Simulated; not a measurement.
# Bands of MgS along high-symmetry lines

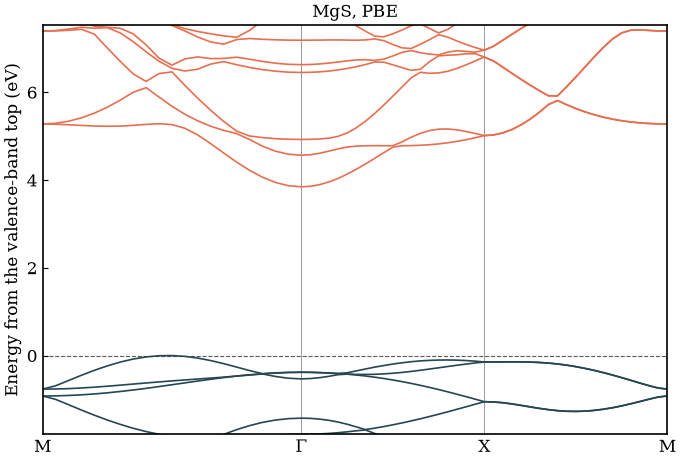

A single layer of MgS with a square cell, 2.2 Å from its lowest to its highest nuclei; a = 4.433 Å in the plane. These bands were computed with PBE (a plane-wave cutoff of 420 eV and 6 × 6 × 1 k-points). Zero is the top of the valence band.

Along this path the valence-band top lies between Γ and M (about 50 % of the way from Γ) and the conduction-band bottom at Γ. That makes an indirect gap of 3.85 eV. Vertical transitions start at 4.23 eV, at Γ. Gaps from PBE tend to fall short of measured ones, often by a third or more.

Measured cost: 5 s on 4 threads of Intel Xeon Platinum 8488C (Sapphire Rapids), shared host (SCF and bands, PBE, MgS, 4 atoms, k-mesh 6×6×1, cutoff 420 eV).
